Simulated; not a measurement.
# BeH2 (Ibam): N_H, q = +1, part 2 of 2

Aim: the structure, spin and electronic states of N_H in BeH2 (Ibam) with charge +1. The model is a cell of 72 host atoms with 1 H taken out and 1 N put in.

Plane-wave PAW DFT, PBEsol; relaxation and single points of a defect supercell at fixed charge in a uniform background.

So far, integral of the absolute spin density (μB): step 2 (relaxing the atoms, PBEsol) 1.10.

## Step 3: Levels and charges at this geometry

Level of this step: plane-wave PAW DFT, PBEsol; single point of a charged defect supercell on the structure relaxed with PBEsol.

The relaxed structure is kept and the sampling changed to a 2×2×2 shifted mesh. This run also reports how far each state near the gap is spread, and the spin density at the nuclei.

The sampling is now a 2×2×2 shifted mesh.

Input file qp1_M1.point/input.yaml:

```yaml
crystal:
  checkpoint: "../qp1_M1.relax.run"
  host: checkpoint
total_charge: 1
basis:
  ecutwfc: 420
  xc_grid: 2
hamiltonian:
  xc: pbesol
kpoints:
  mp_grid: { grid: [2, 2, 2], shift: [0.5, 0.5, 0.5] }
magnetization:
  spin_polarized: true
  initial_magnetization: 1
  spin_locking: { lock_magnetization: hard }
scf:
  occupations: { method: fermi_dirac, width: 0.01 }
  max_iter: 60
output:
  forces: true
  eigenvalues: true
  charged_corrections:
    epsilon: [3.63, 3.74, 3.59]
    static_epsilon: [4.37, 5.16, 5.26]
    defect_position: [0.757538, 0.394171, 0.330989]
  eigenstates: { localisation: true }
  populations: true
  efg: {}
checkpoint:
  read: "../qp1_M1.relax.run"
  write: "../qp1_M1.point.run"
  compress: false
  write_wavefunctions: false
  write_every: 100000
```

Run with:

```console
dft run input.yaml --threads 2 --pin off --max-ram 3768MiB --backend cpu --events-out ev --progress --plain --runs-dir out
```

Numbers of over 12 decimals in the logs are rounded to 6 here.

The program printed:

```text
[...]
crystal.checkpoint: the structure is that of <dir>, a `relax` run, at its step 18: its result, under pbesol at a charge of 1 e; 72 atoms read, 0 with a starting moment; crystal.structure_sha256 for this input is
[...]
Crystal: 72 atoms, lattice volume = 527.207 Å³
Basis set: ecut = 420 eV, 10305 PW (Γ), exchange–correlation on 160×120×144 points (8 copies of the dense FFT grid, shifted against one another)
Bands: 122, of which v1, the nominal top of the filled ones, is band 50 counted from 1 (49 counted from 0)
Symmetry: 1 space group operations
[...]
k-points: 4 of 8 (time reversal used)
[...]
Starting moments: Σ|m| = 1 μB on 72 of 72 sites; this step starts from the density that it was given
[...]
SCF iter   7: F=-3285.064310 eV  HF=-3285.064310 eV  |F-HF|=3.21e-9  |Δ(HF+E_count)|=   1.49e-7  Δρ=3.01e-7 (↑3.01e-7 ↓2.94e-7)  dr2=2.46e-9  dr2_m=3.83e-11  M=1.000 μB ∫|m|=1.087 μB  ethr=9.85e-11  ⟨swp⟩=3.4  Hψ=1879  notcnv=0
SCF 1 converged in 7 iterations: F = -3285.064310 eV  dr2 = 2.46e-9
[...]
SCF converged after 7 iterations
Stability checked in part: among states of this total moment the steps that led to this state did not find it unstable. No probe was made; neither looks for a lower state of another moment (fixed_total_moment; see scf.lower_state_search)
Magnetization: 1.0000 μB (50.0000 up, 49.0000 down)
Absolute magnetization: 1.0872 μB (∫|ρ↑−ρ↓|, with the PAW one-centre terms)
[...]
Per-site moments (μB) at R_I (Å): [(0.000781518, 0.589051), (0.000271729, 0.588334), (7.604210259674158e-5, 0.587833), [... 69 left out ...]
Free energy (F): -3285.064310 eV
[...]
Internal energy: -3285.064310 eV  (E = F + TS)
E sigma→0 (E₀):  -3285.064310 eV
Fermi energy:    0.787526 (↑ 2.081659, ↓ 0.346651) eV
[...]
--- Forces (eV/Å), atoms counted from 1 ---
  atom   1  Be    -0.00882000     0.00227478     0.00841151
  atom   2  Be     0.00854395     0.01258335     0.00113723
  [... 1 atom left out ...]
  atom   4  Be     0.10159622     0.03058166    -0.09481434
  [... 7 atoms left out ...]
  atom  12  Be     0.07772892     0.02828513    -0.02533378
  [... 10 atoms left out ...]
  atom  23  Be     0.05052603    -0.05395718     0.03630616
  [... 8 atoms left out ...]
  atom  32  H     -0.00929427    -0.00939138    -0.02215907
  [... 11 atoms left out ...]
  atom  44  H      0.11033431    -0.00594268     0.00027769
  [... 1 atom left out ...]
  atom  46  H     -0.14074766    -0.01023913    -0.00463739
  [... 1 atom left out ...]
  atom  48  H     -0.10763076     0.00529629     0.00690302
  [... 3 atoms left out ...]
  atom  52  H     -0.14781360     0.03672375     0.00875450
  [... 11 atoms left out ...]
  atom  64  N     -0.07370941    -0.04450241     0.05930781
  [... 6 atoms left out ...]
  atom  71  H      0.01535938     0.00430338    -0.01022437
  [... 1 atom left out ...]
  max |Σ_I F_I| component: 1.31e-5 eV/Å
--- PAW observables at the nuclei: V_zz in 10²¹ V/m², potentials from the cell's mean, atoms counted from 1 ---
  [... 6 lines on atoms farther from the defect left out ...]
  atom   4  Be V_zz =    +1.046815   η = 0.6835   by run symmetry: allowed
            electrostatic potential = -237.007836 V   contact ρ = 236.152108 e/Å³   contact ρ_s (e/Å³): all electrons -0.063987, valence -0.066698
  [... 14 lines on atoms farther from the defect left out ...]
  atom  12  Be V_zz =    -0.603232   η = 0.3689   by run symmetry: allowed
[...]
atom  23  Be V_zz =    +0.953165   η = 0.9562   by run symmetry: allowed
[...]
atom  32  H  V_zz =    +1.169751   η = 0.5790   by run symmetry: allowed
[...]
atom  44  H  V_zz =    +0.879961   η = 0.8718   by run symmetry: allowed
[...]
atom  46  H  V_zz =    +1.237713   η = 0.4690   by run symmetry: allowed
[...]
atom  48  H  V_zz =    +1.118927   η = 0.5303   by run symmetry: allowed
[...]
atom  52  H  V_zz =    +1.159123   η = 0.6026   by run symmetry: allowed
[...]
atom  64  N  V_zz =    +9.854667   η = 0.1030   by run symmetry: allowed
[...]
atom  71  H  V_zz =    +1.150467   η = 0.6254   by run symmetry: allowed
[...]
F Makov-Payne    = n/a  (the rows are of the electrons' constant alone; dft place-levels tells what screens the charge)
[...]
--- Band table (eV; the first three rows and the last of 8) ---
[...]
[... further k-points left out ...]
--- Löwdin populations: 72 sites ---
  site symbol       q [e]    m [muB]
     0     Be      0.5823     0.0017
     1     Be      0.5845     0.0003
  [... 1 atom left out ...]
     3     Be      0.5437    -0.0064
  [... 7 atoms left out ...]
    11     Be      0.5388    -0.0052
  [... 10 atoms left out ...]
    22     Be      0.5070    -0.0051
  [... 8 atoms left out ...]
    31      H      1.5588     0.0136
  [... 11 atoms left out ...]
    43      H      1.5998     0.0005
  [... 1 atom left out ...]
    45      H      1.5758     0.0018
  [... 1 atom left out ...]
    47      H      1.5253     0.0708
  [... 3 atoms left out ...]
    51      H      1.5710     0.0021
  [... 11 atoms left out ...]
    63      N      6.4473     0.7881
  [... 6 atoms left out ...]
    70      H      1.5779     0.0006
  [... 1 atom left out ...]
  spilling = 0.060805 (of n_electrons = 99.000000)
```

It took 77 s on 2 threads of Arm Neoverse V2, shared host; peak memory 1.4 GiB.

The column dr2 measures how far the density is from self-consistency, as an energy; F and HF (Harris–Foulkes) agree once it is small.

Under PBEsol at a 2×2×2 shifted mesh the largest force component on this structure is 0.20 eV/Å, so it isn't at rest in these settings.

From eigenstates.tsv, first k-point; energies on the run's zero. The participation number counts the atoms that a state is spread over, of 72; bands count from 0.

```
spin  band  energy (eV)  occupation  participation  largest share on  share
down    43       -1.471        1.00           41.9               H53   0.06
down    44       -1.407        1.00           35.1               H69   0.06
down    45       -1.269        1.00           36.1               H26   0.06
down    46       -1.205        1.00           33.1               H63   0.07
down    47       -0.900        1.00           13.2               N64   0.23
down    48       -0.738        1.00            8.0               N64   0.31
down    49        1.531        0.00            3.0               N64   0.56
down    50        4.006        0.00           23.8              Be16   0.11
down    51        4.558        0.00           37.7               H44   0.07
down    52        4.673        0.00           51.9              Be13   0.04
down    53        4.807        0.00           45.0              Be21   0.06
  up    44       -1.442        1.00           39.9               H65   0.05
  up    45       -1.342        1.00           32.5               N64   0.09
  up    46       -1.261        1.00           32.4               H30   0.07
  up    47       -1.059        1.00           21.1               N64   0.17
  up    48       -0.905        1.00           14.7               N64   0.17
  up    49        0.159        1.00            4.0               N64   0.47
  up    50        3.984        0.00           23.6              Be16   0.11
  up    51        4.540        0.00           36.2               H44   0.07
  up    52        4.653        0.00           53.6              Be13   0.04
  up    53        4.796        0.00           45.4              Be21   0.06
  up    54        4.921        0.00           59.3               H41   0.03
```

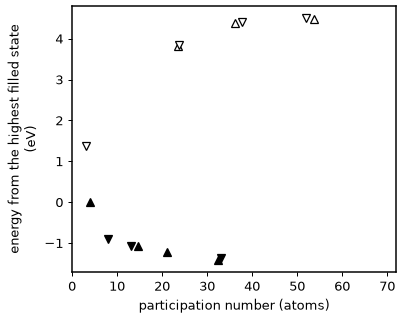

States next to the filling edge at the first k-point: energy against spread. Filled marks are occupied, open marks empty; triangles up and down are the spins.

Under PBEsol at the first k-point of a 2×2×2 shifted mesh, the highest filled state is spin up, spread over 4 of 72 atoms, and the lowest empty one, 1.37 eV above it, is spin down, spread over 3 of 72 atoms.

Valence electrons by atom (Löwdin), nearest atoms first, with the excess over far atoms of the same element, which can also hold differences between inequivalent host sites (the log counts sites from 0):

```
atom  distance from the centre (Å)  electrons  excess
 N64                          0.59      6.447       -
 Be4                          1.51      0.544  -0.028
Be12                          1.61      0.539  -0.033
Be23                          2.13      0.507  -0.065
 H48                          2.39      1.525  -0.054
 H32                          2.39      1.559  -0.020
 H52                          2.43      1.571  -0.008
 H71                          2.46      1.578  -0.001
```

The largest moments in the atoms' spheres: N64 0.42, H48 0.04, H69 0.02, H55 0.01, Be17 0.01, H32 0.01 μB.

Contact couplings A = (2/3) μ0 ge μB gN μN ρs / (2S h), for each element's most abundant magnetic isotope:

```
atom  isotope  distance from the centre (Å)  contact spin density (e/Å³)  A (MHz)
 H48       1H                          2.39                        0.195    129.0
 H69       1H                          2.57                       0.0756     50.1
 H55       1H                          2.84                       0.0580     38.4
 H32       1H                          2.39                       0.0429     28.4
 H39       1H                          2.70                       0.0287     19.0
 N64      14N                          0.59                        0.278     13.3
Be17      9Be                          3.51                       0.0850     -7.9
 H50       1H                          4.57                       0.0100      6.7
 H43       1H                          3.39                      0.00926      6.1
 Be4      9Be                          1.51                      -0.0640      6.0
```

## Step 4: Results

| Item | Value |
| --- | --- |
| charge | +1 |
| total moment | 1.00 μB, locked in the input |
| energy gained in the first finished relaxation of this state as set up | 6.30 eV, from the randomly displaced start |
| largest displacement from the ideal sites | 1.10 Å |
| neighbours of N64 | Be 1.55, Be 1.59, Be 1.60, H 2.13, H 2.38, H 2.41, H 2.45 Å |
| move of N64 off its site | 0.59 Å |
| highest filled state at the first k-point | spin up, spread over 4 of 72 atoms |
| lowest empty state at the first k-point | 1.37 eV above it, spin down, spread over 3 of 72 atoms |

**Reading.** At charge +1 the cell relaxes by 6.30 eV from its start (a figure that depends in part on that start) in its first finished relaxation; after the last one (PBEsol) atoms stand up to 1.10 Å from the ideal sites; at the first k-point the highest filled state is spread over 4 of 72 atoms and the lowest empty one lies 1.37 eV above it. The energy fell by 6.301 eV from the randomly displaced start; against the sites as typed, H43 ends farthest off, by 1.10 Å, once the mean shift is taken out. Limits: the images are only 8.0 Å apart; PBEsol makes the gap too small and tends to spread out bound carriers; force components of up to 0.20 eV/Å remain in a run at the final settings.

[Logs are printed without paths, hosts, clocks, repeated set-up lines and the standing remarks that a program may print on its own settings, such as how far it seeks lower states.]

[Hosts, paths, dates, database ids (printed as entryN), source tags and the programs' standing remarks are cut or masked in the printed files.]

[A defect's name tells the site on which it was built; relaxed atoms can leave that site.]

[For some hosts the program warned that the k-mesh of the response run may be too coarse for force constants and the static dielectric constant; such warnings are not shown here.]
